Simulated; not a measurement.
## Run report: Pb2ClO2, single-point calculation

The run: single-point calculation of Pb2ClO2 (5 atoms in the cell). Method and program: DFT r2SCAN, scalar-relativistic, plane waves, PAW, no spin polarisation.

The structure derives from an entry of the Crystallography Open Database. Figures and captions count atoms from 1; the log counts them from 0 in places.

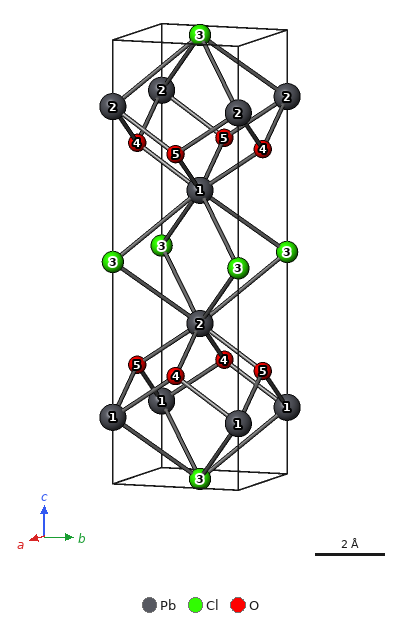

The input geometry (ball-and-stick view of the cell 2 times as large as that of the calculation, set on its symmetry axes, seen slightly off an axis; atoms are numbered from 1 in the order of the input). An atom can appear more than once, as a periodic image. Near neighbours in the periodic cell (some may lie outside the picture): Pb has 4 Cl at 3.38 Å and 4 O at 2.35 Å; Cl has 8 Pb at 3.38 Å; O has 4 Pb at 2.35 Å.

**Results in brief**

```json
{"quantity": "outcome", "value": "converged"}
{"quantity": "space group (tolerance 0.01 Å)", "value": "I4/mmm (139)"}
{"quantity": "electrons treated", "value": "47"}
{"quantity": "free energy", "value": "−26062.9574 eV"}
{"quantity": "Fermi energy", "value": "6.773 eV"}
{"quantity": "gap on the k-point mesh", "value": "none (metallic)"}
{"quantity": "pressure", "value": "−2.23 GPa"}
{"quantity": "largest force (length of the vector)", "value": "1.179 eV/Å"}
{"quantity": "hardware", "value": "1 thread of Arm Neoverse V1, 24 GiB of memory available, shared host"}
{"quantity": "wall time", "value": "5.7 min"}
{"quantity": "peak memory", "value": "1.8 GiB"}
```

**Notes**

Spin–orbit coupling is left out, which matters for Pb. The cell holds an odd number of electrons but the run has no spin polarisation, so a band is left half filled.

**Input**
```yaml
crystal:
  lattice:
    - [-1.955, 1.955, 6.5]
    - [1.955, -1.955, 6.5]
    - [1.955, 1.955, -6.5]
  atoms:
    - { symbol: Pb, position: [0.15, 0.15, 0.0] }
    - { symbol: Pb, position: [0.85, 0.85, 0.0] }
    - { symbol: Cl, position: [0.5, 0.5, 0.0] }
    - { symbol: O, position: [0.75, 0.25, 0.5] }
    - { symbol: O, position: [0.25, 0.75, 0.5] }
basis:
  ecutwfc: 500
kpoints:
  mp_grid: { grid: [20, 20, 20] }
hamiltonian:
  xc: r2scan
scf:
  occupations: { method: gaussian, width: 0.15 }
output:
  forces: true
  stress: true
  eigenvalues: true
  write_density: true
  write_potential: true
  elf: true
  volumetric_format: npy
```

Command:
```bash
dft run input.yaml --threads 1 --pin off --max-ram 2560MiB --backend cpu --events-out ev --progress --plain --runs-dir out
```

**What the program printed**
```
basis.fft_grid_basis auto: the FFT boxes are laid along the combinations [[1, -1, 0], [0, 1, 0], [1, 0, 1]] of the cell's own vectors, 5.530, 7.064 and 3.910 Å long. The dense box has 45×54×30 points. Along the cell's own vectors, as sized, it would have 54×54×54, 2.16 times as many. Of the 16 symmetry operations that the crystal satisfies within crystal.symmetry.tolerance (time reversal apart; of a slab, those that keep its plane) the dense box along the cell's own vectors carries 16, and the one as laid loses 14 of those. basis.fft_grid_basis: typed keeps the cell's own vectors: state it where this run's energies or levels are differenced outside the engine with another run's, or held beside a run that keeps those vectors. Those combinations have planes normal to reciprocal vector 3, as the cell's own vectors have. Each planar average written beside output.write_density, output.write_potential has a row for each plane of the box: 30. The volumetric files lie along those combinations, not along the cell's own vectors: a cube or XSF file states them, and fields.json those of NumPy files.
Engine: dft, aarch64-unknown-linux-gnu
Pseudopotentials: kind: paw
Pseudopotential: Pb, paw, valence charge 14, recommended cutoff 500 eV (meta_gga), Pb.paw
Pseudopotential: Cl, paw, valence charge 7, recommended cutoff 500 eV (meta_gga), Cl.paw
Pseudopotential: O, paw, valence charge 6, recommended cutoff 500 eV (meta_gga), O.paw
Functional definition: r2SCAN
  parameter k0 = 0.174
  parameter k1 = 0.065
  parameter a1 = 4.9479
  exchange = r2scan_x(k0 = k0, k1 = k1, a1 = a1)
  correlation = r2scan_c
Crystal: 5 atoms, lattice volume = 99.373 Å³
Basis set: ecut = 500 eV, 2495 PW (Γ), FFT grids on a1−a2, a2, a1+a3, exchange–correlation on 180×216×120 points (64 copies of the dense FFT grid, shifted against one another)
Bands: 29, of which v1, the nominal top of the filled ones, is band 24 counted from 1 (23 counted from 0)
Symmetry: 16 space group operations
Space group: I4/mmm (ITA 139), of the structure as read, at distance tolerance 4.6e-5 Å
k-points: 641 of 8000
Non-local potential: Pb, projectors of the file, l = 0: 2, l = 1: 2, l = 2: 2, l = 3: 2
Non-local potential: Cl, projectors of the file, l = 0: 2, l = 1: 2, l = 2: 2
Non-local potential: O, projectors of the file, l = 0: 2, l = 1: 2, l = 2: 1
PAW form: soft (Blöchl's): semilocal exchange-correlation on the pseudo side does not see the compensation charge
PAW frozen core: Pb, regenerated for the run's functional (the file was generated under x = pbe(κ = 0.804, μ = 0.2195149727645171), c = pbe(β = 0.06672455060314922))
PAW frozen core: Cl, regenerated for the run's functional (the file was generated under x = pbe(κ = 0.804, μ = 0.2195149727645171), c = pbe(β = 0.06672455060314922))
PAW frozen core: O, regenerated for the run's functional (the file was generated under x = pbe(κ = 0.804, μ = 0.2195149727645171), c = pbe(β = 0.06672455060314922))
PAW one-centre angular grid: Pb, 590 points (default); XC on 160 Gauss nodes
PAW one-centre angular grid: Cl, 302 points (default); XC on 160 Gauss nodes
PAW one-centre angular grid: O, 302 points (default); XC on 160 Gauss nodes
Initial density: superposition of atomic densities (neutral atoms: chi_scale 0, normalization atom), corrected by the library's trained network
Initial wavefunctions: pseudopotential atomic-orbital guess
Functional: x = r2scan, c = r2scan; τ floored in thin density (d = 2e-4 eV/Å³)
SCF iter   1: F=—  HF=-26062.918952 eV  |F-HF|=—  |Δ(HF+E_count)|=         —  Δρ=9.08e-3  dr2=9.62e-2  dr2_τ=9.06e-2  ethr=1.77e-3  ⟨swp⟩=6.7  Hψ=82094  notcnv=0
preconditioner: auto → Kerker (q_TF=auto, 2.408 Å⁻¹)  [metal: Δε(μ)=0.003 eV  Ē_g=15.798 eV  σ=0.150 eV  W_gap=0.01  n_scr=24 (ndim 8)  ℏωp=25.5 eV  f_vac=0.008  D(μ)=2.23/eV (n_scr^D=12)]
SCF iter   2: F=—  HF=-26062.959920 eV  |F-HF|=—  |Δ(HF+E_count)|=   4.10e-2  Δρ=4.89e-3  dr2=1.77e-2  dr2_τ=1.60e-3  ethr=2.05e-4  ⟨swp⟩=2.4  Hψ=36824  notcnv=0  defer=623
SCF iter   3: F=—  HF=-26062.957503 eV  |F-HF|=—  |Δ(HF+E_count)|=   2.42e-3  Δρ=1.40e-3  dr2=2.70e-3  dr2_τ=1.56e-4  ethr=3.76e-5  ⟨swp⟩=1.3  Hψ=21844  notcnv=0  defer=623
SCF iter   4: F=—  HF=-26062.957334 eV  |F-HF|=—  |Δ(HF+E_count)|=   1.69e-4  Δρ=4.43e-4  dr2=3.31e-4  dr2_τ=1.53e-5  ethr=5.74e-6  ⟨swp⟩=2.6  Hψ=24318  notcnv=0  defer=623
SCF iter   5: F=—  HF=-26062.957355 eV  |F-HF|=—  |Δ(HF+E_count)|=   2.11e-5  Δρ=1.93e-4  dr2=1.31e-4  dr2_τ=3.30e-6  ethr=7.04e-7  ⟨swp⟩=2.1  Hψ=25969  notcnv=0  defer=623
SCF iter   6: F=—  HF=-26062.957339 eV  |F-HF|=—  |Δ(HF+E_count)|=   1.60e-5  Δρ=9.82e-5  dr2=1.57e-5  dr2_τ=5.26e-7  ethr=2.78e-7  ⟨swp⟩=2.1  Hψ=24194  notcnv=0  defer=623
SCF iter   7: F=—  HF=-26062.957401 eV  |F-HF|=—  |Δ(HF+E_count)|=   6.25e-5  Δρ=3.38e-5  dr2=2.17e-6  dr2_τ=1.11e-7  ethr=3.34e-8  ⟨swp⟩=2.2  Hψ=32523  notcnv=0  defer=623
SCF iter   8: F=—  HF=-26062.957401 eV  |F-HF|=—  |Δ(HF+E_count)|=   1.40e-7  Δρ=1.17e-5  dr2=1.27e-7  dr2_τ=5.16e-9  ethr=4.61e-9  ⟨swp⟩=2.7  Hψ=30459  notcnv=0  defer=624
SCF iter   9: F=-26062.957401 eV  HF=-26062.957401 eV  |F-HF|=9.46e-10  |Δ(HF+E_count)|=   1.77e-8  Δρ=3.43e-6  dr2=1.04e-8  dr2_τ=7.33e-10  ethr=2.13e-10  ⟨swp⟩=14.4  Hψ=143460  notcnv=0
SCF 1 converged in 9 iterations: F = -26062.957401 eV  dr2 = 1.04e-8
  greatest PAW one-centre occupation: 0.982 electrons in one spin orbital (limit 2), on the Pb atom at site 1 (counted from 0), in its partial waves of l = 2
SCF converged after 9 iterations
Free energy (F): -26062.957401 eV
Harris-Foulkes:  -26062.957401 eV  (|F-HF|=9.46e-10)
Internal energy: -26062.932558 eV  (E = F + TS)
E sigma→0 (E₀):  -26062.944979 eV
Entropy (-TS):   -0.024843 eV (-4.969 meV/atom)
Fermi energy:    6.772920 eV
--- Per-component energies (eV) ---
  E_band       = -160.109051
  E_kinetic    = 1084.681473
  E_local      = -3464.898847  (includes V_loc(G=0)·N_el)
  E_nonlocal   = 828.019676
  E_hartree    = 1370.211713
  E_xc         = -664.500277
  E_vxc        = -631.667999  (∫ρ·V_xc dr)
  E_paw        = -21855.544630  (= ΣΔE_a)
  E_vpaw       = -757.947505  (= ΣTr[D̂ρ^β])
  E_aug_tail   = 0.002062  (compensation charges beyond the density's cutoff)
  E_vtau       = 41.283250  (kinetic-family band-sum trace: ∫τ·v_τ [+ j·A + Jᵃ·Aᵃ] dr)
  E_ewald      = -3362.634443
  E_core_change = 1.730716  (= ΣΔE_core)
  E_smearing   = -0.024843  (= −TS)
  E_closure    = -0.000000  (closes the sum)
  Σ components = -26062.957401   (vs F -26062.957401, Δ=0.00e0)
--- Forces (eV/Å), atoms counted from 1 ---
  atom   1  Pb     0.00000000     0.00000000     1.17944450
  atom   2  Pb    -0.00000000     0.00000000    -1.17944450
  atom   3  Cl     0.00000000    -0.00000000     0.00000000
  atom   4  O      0.00000000     0.00000000     0.00000000
  atom   5  O     -0.00000000     0.00000000    -0.00000000
  max |Σ_I F_I| component: 4.44e-16 eV/Å
--- Stress (GPa, compression-positive) ---
       -0.852981      -0.000000       0.000000
       -0.000000      -0.852981       0.000000
        0.000000       0.000000      -4.985265
  P = ⅓ Tr σ = -2.2304 GPa (-22.304 kbar)
--- Band table (eV; the first three rows and the last of 641) ---
  k-point 0: bands = ["-11.9720", "-11.2267", "-9.2212", "-9.1755", "-9.1755", "-9.1299", "-9.0988", "-9.0697", "-9.0590", "-9.0590", "-9.0299", "-8.0031", "-7.8492", "-0.7850", "1.7650", "3.3127", "3.3127", "4.6990", "4.8838", "4.8838", "5.4316", "5.9020", "5.9020", "7.3742", "10.2727", "13.0520", "13.6964", "13.6964", "14.7522"]
  k-point 1: bands = ["-11.9607", "-11.2345", "-9.2173", "-9.1756", "-9.1750", "-9.1259", "-9.0997", "-9.0760", "-9.0591", "-9.0451", "-9.0308", "-8.0087", "-7.8362", "-0.7648", "1.6841", "3.2350", "3.3718", "4.7387", "4.8216", "4.9419", "5.4054", "5.7935", "5.9257", "7.3647", "10.4259", "13.0960", "13.4229", "13.6679", "14.5691"]
  k-point 2: bands = ["-11.9282", "-11.2572", "-9.2058", "-9.1752", "-9.1732", "-9.1152", "-9.1001", "-9.0845", "-9.0593", "-9.0334", "-9.0144", "-8.0256", "-7.7998", "-0.7080", "1.4718", "3.0477", "3.5461", "4.6491", "4.8260", "4.9550", "5.3384", "5.6534", "5.9821", "7.3249", "10.8181", "12.8217", "13.2480", "13.6298", "14.1144"]
  k-point 640: bands = ["-11.9661", "-11.2274", "-9.2191", "-9.1893", "-9.1893", "-9.1728", "-9.0684", "-9.0514", "-9.0444", "-9.0444", "-9.0312", "-8.0045", "-7.8805", "-0.6085", "1.4282", "3.2145", "3.2145", "5.0643", "5.0643", "5.4348", "5.5612", "5.8821", "5.8821", "6.3943", "11.0178", "12.7523", "13.0547", "13.0547", "14.8479"]
```

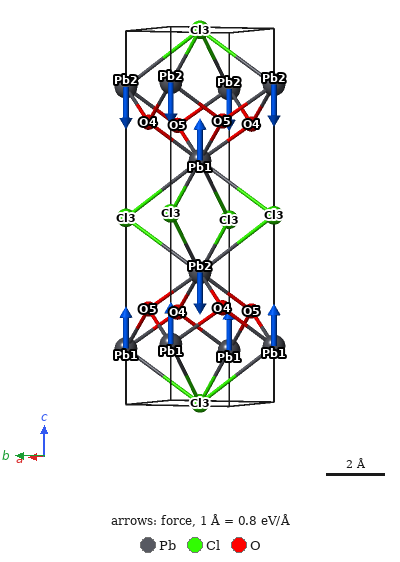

Forces on the atoms as blue arrows (ball-and-stick view of the cell 2 times as large as that of the calculation, set on its symmetry axes, seen at an oblique angle; atoms are numbered from 1 in the order of the input). The largest act on Pb1, Pb2 (1.18 eV/Å). The geometry is not a stationary point of this energy.

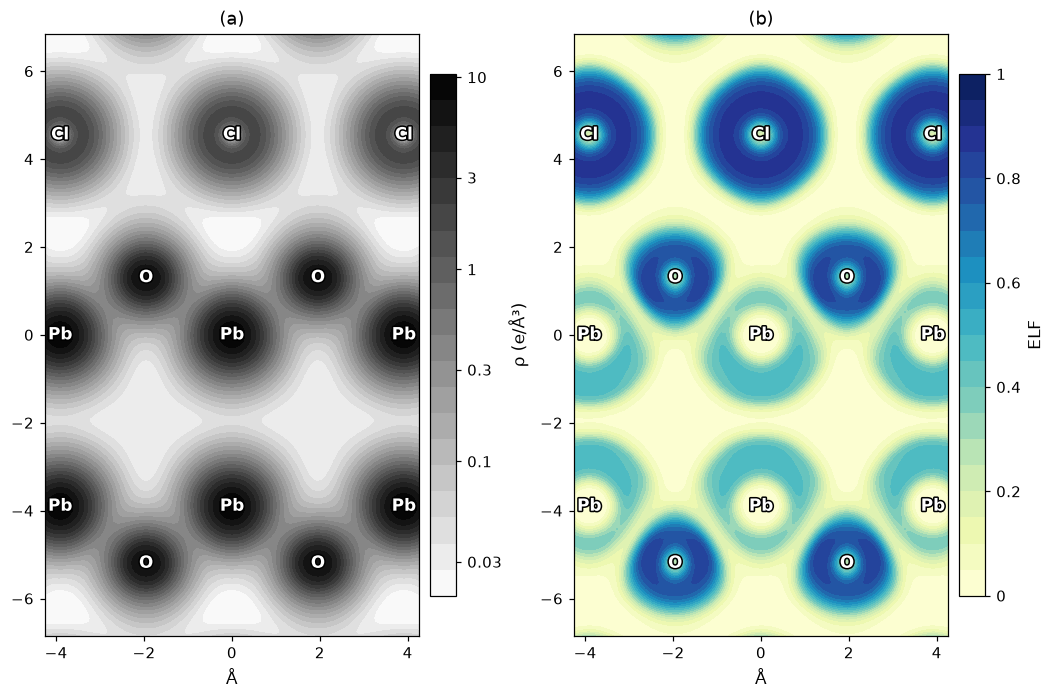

(a) valence charge density (pseudo); (b) electron localisation function on the (100) plane of the conventional cell. The section cuts through Pb, Cl and O sites. Pb–O (2.35 Å): ρ is about 0.43 e/Å³ halfway; the ELF peaks at about 0.85 in the valence shell of O, 0.6 Å from its nucleus, and drops to about 0.15 between the two atoms; no shared pair; the contact is polar. Away from the nuclei the density in this plane falls to 0.02 e/Å³ at its lowest. Core electrons are frozen (PAW), so the fields are smoothed inside the atomic spheres.

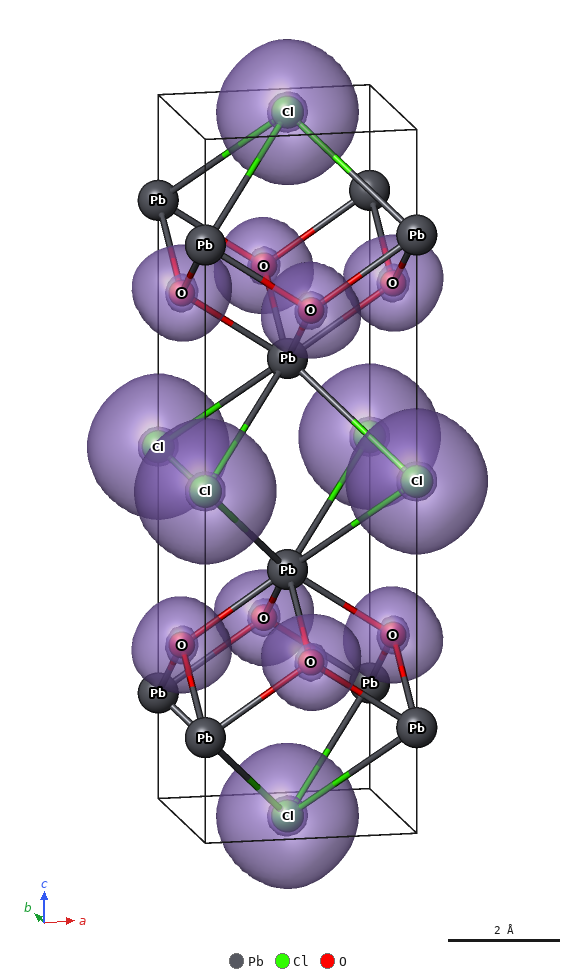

Isosurface of the electron localisation function at 0.65 (purple), seen slightly off an axis. Core shells and regions of very low density are left out. Sticks mark near contacts. The outline is the cell set on symmetry axes. Along the contacts the grid gives the following. Pb–O (2.35 Å): the ELF peaks at about 0.85 in the valence shell of O, 0.6 Å from its nucleus, and drops to about 0.15 between the two atoms; no shared pair; the contact is polar.

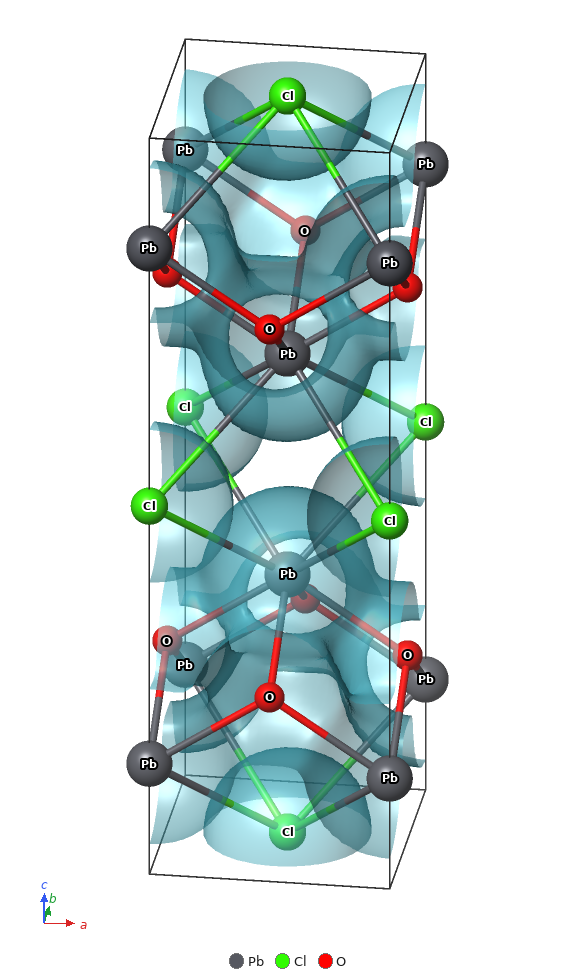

Isosurface of the valence charge density (pseudo) at 0.15 e/Å³ (cyan), seen at an oblique angle. Sticks mark near contacts. The outline is the cell set on symmetry axes. At this value the density is joined into sheets; it holds about 90 % of the electrons treated as valence (semicore included). It is pinched off along the Pb–Cl (3.38 Å) contacts. On the grid the lowest density along these lines, outside the cores, is 0.41 e/Å³ (Pb–O, 2.35 Å) and 0.09 e/Å³ (Pb–Cl, 3.38 Å).
